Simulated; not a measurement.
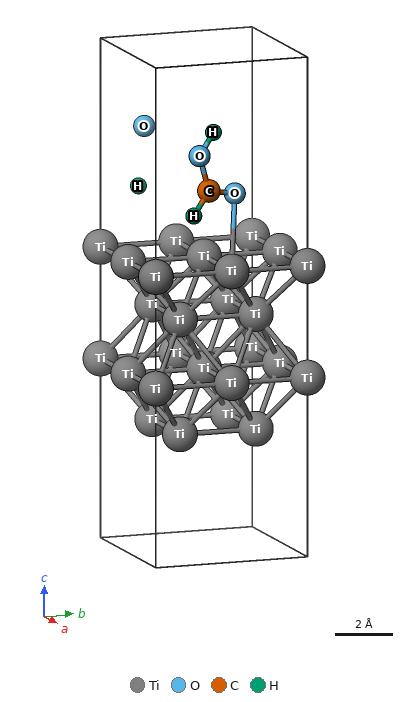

Fig. 1: The structure as given in the input (ball-and-stick view of the cell of the calculation, with the vacuum cut short, seen slightly off an axis). An atom can appear more than once, as a periodic image.

# Geometry relaxation, with input and output: Ti₁₆H₂CO₂ (part 1 of 4)

The run: geometry relaxation of Ti₁₆H₂CO₂ (slab, 21 atoms in the cell). Method and program: DFT PBE+D3(BJ), scalar-relativistic, plane waves, PAW, no spin polarisation.

The structure derives from an entry of the Crystallography Open Database. The input holds or restrains some coordinates. Forces given for the steps count only the free coordinates. It belongs to a series of runs on one base structure; here: 1 HCOOH a cell, upright, over a bridge Ti-Ti site.

What the program printed
```
Engine: dft, aarch64-unknown-linux-gnu
Pseudopotentials: kind: paw
Pseudopotential: Ti, paw, valence charge 12, recommended cutoff 420 eV (normal), Ti.paw
Pseudopotential: O, paw, valence charge 6, recommended cutoff 420 eV (normal), O.paw
Pseudopotential: C, paw, valence charge 4, recommended cutoff 420 eV (normal), C.paw
Pseudopotential: H, paw, valence charge 1, recommended cutoff 420 eV (normal), H.paw
Functional definition: PBE
  parameter kappa = 0.804
  parameter beta = 0.06672455060314922
  exchange = pbe_x(kappa = kappa, mu = beta*pi^2/3)
  correlation = pbe_c(beta = beta)
Crystal: 21 atoms, lattice volume = 878.824 Å³
Basis set: ecut = 420 eV, 17295 PW (Γ), exchange–correlation on 80×80×384 points (8 copies of the dense FFT grid, shifted against one another)
Bands: 126, of which v1, the nominal top of the filled ones, is band 105 counted from 1 (104 counted from 0)
Symmetry: 1 space group operations
Space group: P1 (ITA 1), of the structure as read, at distance tolerance 9.6e-5 Å
k-points: 10 of 16 (time reversal used)
Non-local potential: Ti, projectors of the file, l = 0: 3, l = 1: 2, l = 2: 3, l = 3: 1
Non-local potential: O, projectors of the file, l = 0: 2, l = 1: 2, l = 2: 1
Non-local potential: C, projectors of the file, l = 0: 2, l = 1: 2, l = 2: 1
Non-local potential: H, projectors of the file, l = 0: 2, l = 1: 1
PAW form: soft (Blöchl's): semilocal exchange-correlation on the pseudo side does not see the compensation charge
PAW one-centre angular grid: Ti, 590 points (default); XC on 64 Gauss nodes
PAW one-centre angular grid: O, 110 points (default); XC on 64 Gauss nodes
PAW one-centre angular grid: C, 110 points (default); XC on 64 Gauss nodes
PAW one-centre angular grid: H, 110 points (default); XC on 64 Gauss nodes
Initial density: superposition of atomic densities (neutral atoms: chi_scale 0, normalization atom), corrected by the library's trained network
Initial wavefunctions: pseudopotential atomic-orbital guess
Functional: x = pbe(κ = 0.804, μ = 0.2195149727645171), c = pbe(β = 0.06672455060314922)
SCF iter   1: F=—  HF=-41410.881687 eV  |F-HF|=—  |Δ(HF+E_count)|=         —  Δρ=6.80e-3  dr2=8.97e0  ethr=1.77e-3  p=0.035 e·Å  D=7.29e-3 V/Å  ΔV_dip=-0.20 eV  dr2_dipole=4.97e0  V_vac-E_F(+/−)=3.55/3.75 eV  ⟨swp⟩=8.9  Hψ=6065  notcnv=0
efield: sawtooth ramp at fractional position 0.9818 (placed from the atoms, in the widest stretch of the axis that holds none; the zero of the levels goes with the place), width 0.0400; the density the first Hamiltonian is built on has a dipole p = 0.035 e·Å; the dipole correction subtracts the counter field D = 7.29e-3 V/Å, which shifts the + side's vacuum level by -0.20 eV against the − side's; the planar-averaged density in the ramp window peaks in size at 8.9e-5 e/Å³
preconditioner: auto → LDOS  [metal: Δε(μ)=0.005 eV  Ē_g=3.289 eV  σ=0.100 eV  W_gap=0.03  n_scr=130 (ndim 8)  ℏωp=11.1 eV  f_vac=0.573  D(μ)=35.36/eV (n_scr^D=306)  β→1.0]
SCF iter   2: F=—  HF=-41410.729200 eV  |F-HF|=—  |Δ(HF+E_count)|=   1.52e-1  Δρ=2.51e-3  dr2=1.13e-1  ethr=1.77e-3  p=0.312 e·Å  D=6.43e-2 V/Å  ΔV_dip=-1.73 eV  dr2_dipole=1.33e-2  V_vac-E_F(+/−)=2.34/4.07 eV  ⟨swp⟩=2.7  Hψ=1539  notcnv=0  defer=16
SCF iter   3: F=—  HF=-41410.735242 eV  |F-HF|=—  |Δ(HF+E_count)|=   6.04e-3  Δρ=1.74e-3  dr2=4.80e-2  ethr=5.36e-5  p=0.313 e·Å  D=6.44e-2 V/Å  ΔV_dip=-1.74 eV  dr2_dipole=2.68e-4  V_vac-E_F(+/−)=2.35/4.08 eV  ⟨swp⟩=2.7  Hψ=2033  notcnv=0  defer=17
SCF iter   4: F=—  HF=-41410.733626 eV  |F-HF|=—  |Δ(HF+E_count)|=   1.62e-3  Δρ=7.44e-4  dr2=8.63e-3  ethr=2.29e-5  p=0.322 e·Å  D=6.62e-2 V/Å  ΔV_dip=-1.79 eV  dr2_dipole=2.07e-4  V_vac-E_F(+/−)=2.32/4.10 eV  ⟨swp⟩=2.0  Hψ=1639  notcnv=0  defer=17
SCF iter   5: F=—  HF=-41410.733428 eV  |F-HF|=—  |Δ(HF+E_count)|=   1.98e-4  Δρ=3.89e-4  dr2=3.14e-3  ethr=4.11e-6  p=0.330 e·Å  D=6.79e-2 V/Å  ΔV_dip=-1.83 eV  dr2_dipole=4.99e-4  V_vac-E_F(+/−)=2.29/4.12 eV  ⟨swp⟩=2.4  Hψ=1680  notcnv=0  defer=18
SCF iter   6: F=—  HF=-41410.733436 eV  |F-HF|=—  |Δ(HF+E_count)|=   8.14e-6  Δρ=9.87e-5  dr2=5.13e-4  ethr=1.50e-6  p=0.331 e·Å  D=6.82e-2 V/Å  ΔV_dip=-1.84 eV  dr2_dipole=6.40e-5  V_vac-E_F(+/−)=2.29/4.12 eV  ⟨swp⟩=2.3  Hψ=1652  notcnv=0  defer=18
SCF iter   7: F=-41410.733484 eV  HF=-41410.733482 eV  |F-HF|=1.68e-6  |Δ(HF+E_count)|=   4.66e-5  Δρ=3.49e-5  dr2=2.66e-5  ethr=1.90e-8  p=0.333 e·Å  D=6.85e-2 V/Å  ΔV_dip=-1.85 eV  dr2_dipole=1.29e-7  V_vac-E_F(+/−)=2.28/4.13 eV  ⟨swp⟩=35.1  Hψ=7225  notcnv=0
SCF 1 converged in 7 iterations: F = -41410.733484 eV  dr2 = 2.66e-5
  greatest PAW one-centre occupation: 0.999 electrons in one spin orbital (limit 2), on the Ti atom at site 11 (counted from 0), in its partial waves of l = 0
relax step   1: F+E_penalty+E_count = -41410.73348390 eV  Δ(F+E_penalty+E_count) = +0.000e0 eV  max|allowed force component| = 3.588e0 eV/Å  Δτ_max = 0.0000 Å  (7 SCF iters, dr2 threshold 4.00e-5 eV, accepted)
Initial density: handed on by an earlier stage of this run
Initial wavefunctions: those handed on with the density
iter 1 solved again at ethr=6.31e-4 eV; its pass at ethr=3.10e-3 eV (dr2=1.33e0 eV) is discarded
SCF iter   1: F=—  HF=-41411.185783 eV  |F-HF|=—  |Δ(HF+E_count)|=         —  Δρ=8.78e-3  dr2=1.30e0  ethr=6.31e-4  p=0.333 e·Å  D=6.85e-2 V/Å  ΔV_dip=-1.85 eV  dr2_dipole=1.97e-1  V_vac-E_F(+/−)=2.28/4.13 eV  ⟨swp⟩=1.4  Hψ=4425  notcnv=0  defer=12
efield: sawtooth ramp at fractional position 0.9818 (handed on by an earlier solve), width 0.0400; the density the first Hamiltonian is built on has a dipole p = 0.333 e·Å; the dipole correction subtracts the counter field D = 6.85e-2 V/Å, which shifts the + side's vacuum level by -1.85 eV against the − side's; the planar-averaged density in the ramp window peaks in size at 4.7e-6 e/Å³
preconditioner: auto → LDOS  [metal: Δε(μ)=0.010 eV  Ē_g=3.438 eV  σ=0.100 eV  W_gap=0.06  n_scr=130 (ndim 8)  ℏωp=11.1 eV  f_vac=0.572  D(μ)=39.17/eV (n_scr^D=364)  β→1.0]
SCF iter   2: F=—  HF=-41411.128290 eV  |F-HF|=—  |Δ(HF+E_count)|=   5.75e-2  Δρ=2.32e-3  dr2=6.33e-2  ethr=6.20e-4  p=0.369 e·Å  D=7.61e-2 V/Å  ΔV_dip=-2.05 eV  dr2_dipole=1.34e-3  V_vac-E_F(+/−)=2.09/4.14 eV  ⟨swp⟩=2.2  Hψ=1772  notcnv=0  defer=12
SCF iter   3: F=—  HF=-41411.122546 eV  |F-HF|=—  |Δ(HF+E_count)|=   5.74e-3  Δρ=1.07e-3  dr2=1.94e-2  ethr=3.02e-5  p=0.363 e·Å  D=7.48e-2 V/Å  ΔV_dip=-2.02 eV  dr2_dipole=9.42e-4  V_vac-E_F(+/−)=2.12/4.13 eV  ⟨swp⟩=2.1  Hψ=2411  notcnv=0  defer=20
SCF iter   4: F=—  HF=-41411.119751 eV  |F-HF|=—  |Δ(HF+E_count)|=   2.79e-3  Δρ=2.28e-4  dr2=1.38e-3  ethr=9.23e-6  p=0.363 e·Å  D=7.47e-2 V/Å  ΔV_dip=-2.01 eV  dr2_dipole=3.74e-4  V_vac-E_F(+/−)=2.12/4.13 eV  ⟨swp⟩=2.0  Hψ=2100  notcnv=0  defer=20
SCF iter   5: F=—  HF=-41411.119846 eV  |F-HF|=—  |Δ(HF+E_count)|=   9.45e-5  Δρ=1.25e-4  dr2=4.40e-4  ethr=6.55e-7  p=0.362 e·Å  D=7.46e-2 V/Å  ΔV_dip=-2.01 eV  dr2_dipole=1.51e-4  V_vac-E_F(+/−)=2.12/4.13 eV  ⟨swp⟩=2.0  Hψ=1656  notcnv=0  defer=20
SCF iter   6: F=-41411.119846 eV  HF=-41411.119861 eV  |F-HF|=1.45e-5  |Δ(HF+E_count)|=   1.46e-5  Δρ=4.19e-5  dr2=2.49e-5  ethr=4.76e-8  p=0.361 e·Å  D=7.43e-2 V/Å  ΔV_dip=-2.00 eV  dr2_dipole=5.21e-6  V_vac-E_F(+/−)=2.12/4.13 eV  ⟨swp⟩=26.2  Hψ=6677  notcnv=0
SCF 2 converged in 6 iterations: F = -41411.119846 eV  dr2 = 2.49e-5
[... from here on the iterations of each SCF are left out, up to the last one ...]
relax step   2: F+E_penalty+E_count = -41411.11984607 eV  Δ(F+E_penalty+E_count) = -3.864e-1 eV  max|allowed force component| = 1.808e0 eV/Å  Δτ_max = 0.1949 Å  (6 SCF iters, dr2 threshold 1.00e-4 eV, accepted)
[... from here on the SCF iterations and repeated set-up lines of each step are left out, up to the last step ...]
SCF 3 converged in 6 iterations: F = -41411.248244 eV  dr2 = 1.92e-5
relax step   3: F+E_penalty+E_count = -41411.24824391 eV  Δ(F+E_penalty+E_count) = -1.284e-1 eV  max|allowed force component| = 9.572e-1 eV/Å  Δτ_max = 0.1949 Å  (6 SCF iters, dr2 threshold 1.00e-4 eV, accepted)
SCF 4 converged in 5 iterations: F = -41411.374249 eV  dr2 = 4.68e-5
relax step   4: F+E_penalty+E_count = -41411.37424876 eV  Δ(F+E_penalty+E_count) = -1.260e-1 eV  max|allowed force component| = 1.083e0 eV/Å  Δτ_max = 0.1915 Å  (5 SCF iters, dr2 threshold 1.00e-4 eV, accepted)
SCF 5 converged in 6 iterations: F = -41411.457114 eV  dr2 = 1.11e-5
relax step   5: F+E_penalty+E_count = -41411.45711370 eV  Δ(F+E_penalty+E_count) = -8.286e-2 eV  max|allowed force component| = 4.326e-1 eV/Å  Δτ_max = 0.2000 Å  (6 SCF iters, dr2 threshold 1.00e-4 eV, accepted)
SCF 6 converged in 6 iterations: F = -41411.506565 eV  dr2 = 4.44e-6
relax step   6: F+E_penalty+E_count = -41411.50656504 eV  Δ(F+E_penalty+E_count) = -4.945e-2 eV  max|allowed force component| = 4.333e-1 eV/Å  Δτ_max = 0.1945 Å  (6 SCF iters, dr2 threshold 2.99e-5 eV, accepted)
SCF 7 converged in 6 iterations: F = -41411.534374 eV  dr2 = 8.49e-6
relax step   7: F+E_penalty+E_count = -41411.53437363 eV  Δ(F+E_penalty+E_count) = -2.781e-2 eV  max|allowed force component| = 4.981e-1 eV/Å  Δτ_max = 0.1911 Å  (6 SCF iters, dr2 threshold 3.00e-5 eV, accepted)
SCF 8 converged in 6 iterations: F = -41411.543836 eV  dr2 = 8.50e-6
relax step   8: F+E_penalty+E_count = -41411.54383585 eV  Δ(F+E_penalty+E_count) = -9.462e-3 eV  max|allowed force component| = 4.936e-1 eV/Å  Δτ_max = 0.1207 Å  (6 SCF iters, dr2 threshold 1.00e-4 eV, accepted)
SCF 9 converged in 6 iterations: F = -41411.479684 eV  dr2 = 1.05e-5
relax step   9: F+E_penalty+E_count = -41411.47968374 eV  Δ(F+E_penalty+E_count) = +6.415e-2 eV  max|allowed force component| = 1.568e0 eV/Å  Δτ_max = 0.2000 Å  (6 SCF iters, dr2 threshold 1.00e-4 eV, rejected (line search))
SCF 10 converged in 9 iterations: F = -41411.553702 eV  dr2 = 2.87e-8
relax step  10: F+E_penalty+E_count = -41411.55370154 eV  Δ(F+E_penalty+E_count) = -9.866e-3 eV  max|allowed force component| = 7.639e-2 eV/Å  Δτ_max = 0.0977 Å  (9 SCF iters, accepted)
SCF 11 converged in 8 iterations: F = -41411.556594 eV  dr2 = 2.54e-8
relax step  11: F+E_penalty+E_count = -41411.55659411 eV  Δ(F+E_penalty+E_count) = -2.893e-3 eV  max|allowed force component| = 3.488e-2 eV/Å  Δτ_max = 0.1000 Å  (8 SCF iters, accepted)
SCF 12 converged in 8 iterations: F = -41411.559053 eV  dr2 = 8.87e-8
relax step  12: F+E_penalty+E_count = -41411.55905266 eV  Δ(F+E_penalty+E_count) = -2.459e-3 eV  max|allowed force component| = 1.516e-1 eV/Å  Δτ_max = 0.1463 Å  (8 SCF iters, accepted)
SCF 13 converged in 6 iterations: F = -41411.561122 eV  dr2 = 1.09e-6
relax step  13: F+E_penalty+E_count = -41411.56112248 eV  Δ(F+E_penalty+E_count) = -2.070e-3 eV  max|allowed force component| = 1.963e-1 eV/Å  Δτ_max = 0.1258 Å  (6 SCF iters, dr2 threshold 4.79e-6 eV, accepted)
SCF 14 converged in 5 iterations: F = -41411.563797 eV  dr2 = 7.90e-6
relax step  14: F+E_penalty+E_count = -41411.56379730 eV  Δ(F+E_penalty+E_count) = -2.675e-3 eV  max|allowed force component| = 1.172e-1 eV/Å  Δτ_max = 0.0814 Å  (5 SCF iters, dr2 threshold 3.85e-5 eV, accepted)
SCF 15 converged in 7 iterations: F = -41411.564050 eV  dr2 = 9.31e-7
relax step  15: F+E_penalty+E_count = -41411.56405034 eV  Δ(F+E_penalty+E_count) = -2.530e-4 eV  max|allowed force component| = 4.798e-1 eV/Å  Δτ_max = 0.1951 Å  (7 SCF iters, dr2 threshold 4.89e-6 eV, accepted)
SCF 16 converged in 4 iterations: F = -41411.571360 eV  dr2 = 6.65e-5
relax step  16: F+E_penalty+E_count = -41411.57135951 eV  Δ(F+E_penalty+E_count) = -7.309e-3 eV  max|allowed force component| = 2.853e-1 eV/Å  Δτ_max = 0.0872 Å  (4 SCF iters, dr2 threshold 8.20e-5 eV, accepted)
SCF 17 converged in 6 iterations: F = -41411.589695 eV  dr2 = 2.64e-5
relax step  17: F+E_penalty+E_count = -41411.58969526 eV  Δ(F+E_penalty+E_count) = -1.834e-2 eV  max|allowed force component| = 8.210e-2 eV/Å  Δτ_max = 0.2000 Å  (6 SCF iters, dr2 threshold 2.88e-5 eV, accepted)
SCF 18 converged in 10 iterations: F = -41411.603839 eV  dr2 = 6.77e-8
relax step  18: F+E_penalty+E_count = -41411.60383904 eV  Δ(F+E_penalty+E_count) = -1.414e-2 eV  max|allowed force component| = 1.316e-1 eV/Å  Δτ_max = 0.1950 Å  (10 SCF iters, accepted)
SCF 19 converged in 10 iterations: F = -41411.625246 eV  dr2 = 5.48e-8
relax step  19: F+E_penalty+E_count = -41411.62524594 eV  Δ(F+E_penalty+E_count) = -2.141e-2 eV  max|allowed force component| = 2.463e-1 eV/Å  Δτ_max = 0.1909 Å  (10 SCF iters, accepted)
SCF 20 converged in 6 iterations: F = -41411.654301 eV  dr2 = 4.04e-5
relax step  20: F+E_penalty+E_count = -41411.65430127 eV  Δ(F+E_penalty+E_count) = -2.906e-2 eV  max|allowed force component| = 2.557e-1 eV/Å  Δτ_max = 0.1927 Å  (6 SCF iters, dr2 threshold 6.07e-5 eV, accepted)
SCF 21 converged in 6 iterations: F = -41411.694951 eV  dr2 = 3.97e-5
relax step  21: F+E_penalty+E_count = -41411.69495150 eV  Δ(F+E_penalty+E_count) = -4.065e-2 eV  max|allowed force component| = 3.721e-1 eV/Å  Δτ_max = 0.1908 Å  (6 SCF iters, dr2 threshold 6.54e-5 eV, accepted)
SCF 22 converged in 6 iterations: F = -41411.746813 eV  dr2 = 4.74e-5
relax step  22: F+E_penalty+E_count = -41411.74681323 eV  Δ(F+E_penalty+E_count) = -5.186e-2 eV  max|allowed force component| = 3.284e-1 eV/Å  Δτ_max = 0.1981 Å  (6 SCF iters, dr2 threshold 1.00e-4 eV, accepted)
SCF 23 converged in 6 iterations: F = -41411.811687 eV  dr2 = 3.85e-5
relax step  23: F+E_penalty+E_count = -41411.81168660 eV  Δ(F+E_penalty+E_count) = -6.487e-2 eV  max|allowed force component| = 4.642e-1 eV/Å  Δτ_max = 0.1964 Å  (6 SCF iters, dr2 threshold 8.40e-5 eV, accepted)
SCF 24 converged in 6 iterations: F = -41411.895281 eV  dr2 = 4.00e-5
relax step  24: F+E_penalty+E_count = -41411.89528075 eV  Δ(F+E_penalty+E_count) = -8.359e-2 eV  max|allowed force component| = 5.885e-1 eV/Å  Δτ_max = 0.1966 Å  (6 SCF iters, dr2 threshold 1.00e-4 eV, accepted)
SCF 25 converged in 7 iterations: F = -41412.110173 eV  dr2 = 1.17e-5
relax step  25: F+E_penalty+E_count = -41412.11017255 eV  Δ(F+E_penalty+E_count) = -2.149e-1 eV  max|allowed force component| = 1.020e0 eV/Å  Δτ_max = 0.1996 Å  (7 SCF iters, dr2 threshold 1.00e-4 eV, accepted)
SCF 26 converged in 7 iterations: F = -41412.311234 eV  dr2 = 5.90e-6
relax step  26: F+E_penalty+E_count = -41412.31123364 eV  Δ(F+E_penalty+E_count) = -2.011e-1 eV  max|allowed force component| = 1.187e0 eV/Å  Δτ_max = 0.1952 Å  (7 SCF iters, dr2 threshold 1.00e-4 eV, accepted)
SCF 27 converged in 6 iterations: F = -41412.428480 eV  dr2 = 1.82e-5
relax step  27: F+E_penalty+E_count = -41412.42848043 eV  Δ(F+E_penalty+E_count) = -1.172e-1 eV  max|allowed force component| = 5.733e-1 eV/Å  Δτ_max = 0.1948 Å  (6 SCF iters, dr2 threshold 1.00e-4 eV, accepted)
SCF 28 converged in 6 iterations: F = -41412.512504 eV  dr2 = 1.49e-5
relax step  28: F+E_penalty+E_count = -41412.51250410 eV  Δ(F+E_penalty+E_count) = -8.402e-2 eV  max|allowed force component| = 2.281e-1 eV/Å  Δτ_max = 0.1949 Å  (6 SCF iters, dr2 threshold 7.67e-5 eV, accepted)
SCF 29 converged in 6 iterations: F = -41412.576662 eV  dr2 = 4.93e-6
relax step  29: F+E_penalty+E_count = -41412.57666212 eV  Δ(F+E_penalty+E_count) = -6.416e-2 eV  max|allowed force component| = 3.846e-1 eV/Å  Δτ_max = 0.1955 Å  (6 SCF iters, dr2 threshold 8.23e-6 eV, accepted)
SCF 30 converged in 6 iterations: F = -41412.642628 eV  dr2 = 5.29e-6
relax step  30: F+E_penalty+E_count = -41412.64262799 eV  Δ(F+E_penalty+E_count) = -6.597e-2 eV  max|allowed force component| = 6.141e-1 eV/Å  Δτ_max = 0.1914 Å  (6 SCF iters, dr2 threshold 2.34e-5 eV, accepted)
SCF 31 converged in 5 iterations: F = -41412.721664 eV  dr2 = 8.08e-5
relax step  31: F+E_penalty+E_count = -41412.72166448 eV  Δ(F+E_penalty+E_count) = -7.904e-2 eV  max|allowed force component| = 7.225e-1 eV/Å  Δτ_max = 0.1950 Å  (5 SCF iters, dr2 threshold 1.00e-4 eV, accepted)
SCF 32 converged in 6 iterations: F = -41412.818776 eV  dr2 = 1.23e-5
relax step  32: F+E_penalty+E_count = -41412.81877638 eV  Δ(F+E_penalty+E_count) = -9.711e-2 eV  max|allowed force component| = 8.010e-1 eV/Å  Δτ_max = 0.1950 Å  (6 SCF iters, dr2 threshold 1.00e-4 eV, accepted)
SCF 33 converged in 6 iterations: F = -41412.943357 eV  dr2 = 1.28e-5
relax step  33: F+E_penalty+E_count = -41412.94335660 eV  Δ(F+E_penalty+E_count) = -1.246e-1 eV  max|allowed force component| = 8.065e-1 eV/Å  Δτ_max = 0.1952 Å  (6 SCF iters, dr2 threshold 1.00e-4 eV, accepted)
SCF 34 converged in 6 iterations: F = -41413.099763 eV  dr2 = 1.77e-5
relax step  34: F+E_penalty+E_count = -41413.09976289 eV  Δ(F+E_penalty+E_count) = -1.564e-1 eV  max|allowed force component| = 7.401e-1 eV/Å  Δτ_max = 0.1950 Å  (6 SCF iters, dr2 threshold 1.00e-4 eV, accepted)
SCF 35 converged in 6 iterations: F = -41413.180729 eV  dr2 = 2.15e-5
relax step  35: F+E_penalty+E_count = -41413.18072947 eV  Δ(F+E_penalty+E_count) = -8.097e-2 eV  max|allowed force component| = 6.537e-1 eV/Å  Δτ_max = 0.1947 Å  (6 SCF iters, dr2 threshold 1.00e-4 eV, accepted)
SCF 36 converged in 6 iterations: F = -41413.241445 eV  dr2 = 3.42e-5
relax step  36: F+E_penalty+E_count = -41413.24144486 eV  Δ(F+E_penalty+E_count) = -6.072e-2 eV  max|allowed force component| = 5.014e-1 eV/Å  Δτ_max = 0.1943 Å  (6 SCF iters, dr2 threshold 1.00e-4 eV, accepted)
SCF 37 converged in 5 iterations: F = -41413.278047 eV  dr2 = 5.55e-5
relax step  37: F+E_penalty+E_count = -41413.27804686 eV  Δ(F+E_penalty+E_count) = -3.660e-2 eV  max|allowed force component| = 2.756e-1 eV/Å  Δτ_max = 0.1921 Å  (5 SCF iters, dr2 threshold 1.00e-4 eV, accepted)
SCF 38 converged in 6 iterations: F = -41413.306250 eV  dr2 = 8.01e-6
relax step  38: F+E_penalty+E_count = -41413.30624958 eV  Δ(F+E_penalty+E_count) = -2.820e-2 eV  max|allowed force component| = 1.427e-1 eV/Å  Δτ_max = 0.1932 Å  (6 SCF iters, dr2 threshold 2.29e-5 eV, accepted)
SCF 39 converged in 7 iterations: F = -41413.331676 eV  dr2 = 6.45e-7
relax step  39: F+E_penalty+E_count = -41413.33167585 eV  Δ(F+E_penalty+E_count) = -2.543e-2 eV  max|allowed force component| = 2.456e-1 eV/Å  Δτ_max = 0.1955 Å  (7 SCF iters, dr2 threshold 5.47e-6 eV, accepted)
SCF 40 converged in 6 iterations: F = -41413.355259 eV  dr2 = 4.44e-6
relax step  40: F+E_penalty+E_count = -41413.35525852 eV  Δ(F+E_penalty+E_count) = -2.358e-2 eV  max|allowed force component| = 3.657e-1 eV/Å  Δτ_max = 0.1955 Å  (6 SCF iters, dr2 threshold 1.62e-5 eV, accepted)
SCF 41 converged in 5 iterations: F = -41413.372903 eV  dr2 = 3.21e-5
relax step  41: F+E_penalty+E_count = -41413.37290321 eV  Δ(F+E_penalty+E_count) = -1.764e-2 eV  max|allowed force component| = 4.664e-1 eV/Å  Δτ_max = 0.1987 Å  (5 SCF iters, dr2 threshold 1.00e-4 eV, accepted)
SCF 42 converged in 5 iterations: F = -41413.382432 eV  dr2 = 4.23e-5
relax step  42: F+E_penalty+E_count = -41413.38243190 eV  Δ(F+E_penalty+E_count) = -9.529e-3 eV  max|allowed force component| = 1.887e-1 eV/Å  Δτ_max = 0.1875 Å  (5 SCF iters, dr2 threshold 1.00e-4 eV, accepted)
SCF 43 converged in 6 iterations: F = -41413.386234 eV  dr2 = 3.18e-6
relax step  43: F+E_penalty+E_count = -41413.38623366 eV  Δ(F+E_penalty+E_count) = -3.802e-3 eV  max|allowed force component| = 3.965e-1 eV/Å  Δτ_max = 0.1691 Å  (6 SCF iters, dr2 threshold 5.82e-6 eV, accepted)
SCF 44 converged in 4 iterations: F = -41413.391971 eV  dr2 = 1.41e-5
relax step  44: F+E_penalty+E_count = -41413.39197068 eV  Δ(F+E_penalty+E_count) = -5.737e-3 eV  max|allowed force component| = 6.759e-2 eV/Å  Δτ_max = 0.0298 Å  (4 SCF iters, dr2 threshold 2.57e-5 eV, accepted)
SCF 45 converged in 7 iterations: F = -41413.393687 eV  dr2 = 2.95e-8
```

The PBE+D3(BJ) relaxation behind this (21 atoms in its input) took 35 min (wall time) on 4 threads of Arm Neoverse V1, with a peak memory of 2.7 GiB. Launch command: `dft run input.yaml --threads 4 --pin off --max-ram 10240MiB --backend cpu --events-out ev --progress --plain --runs-dir out`. The host was shared with other jobs. The program was a development build.
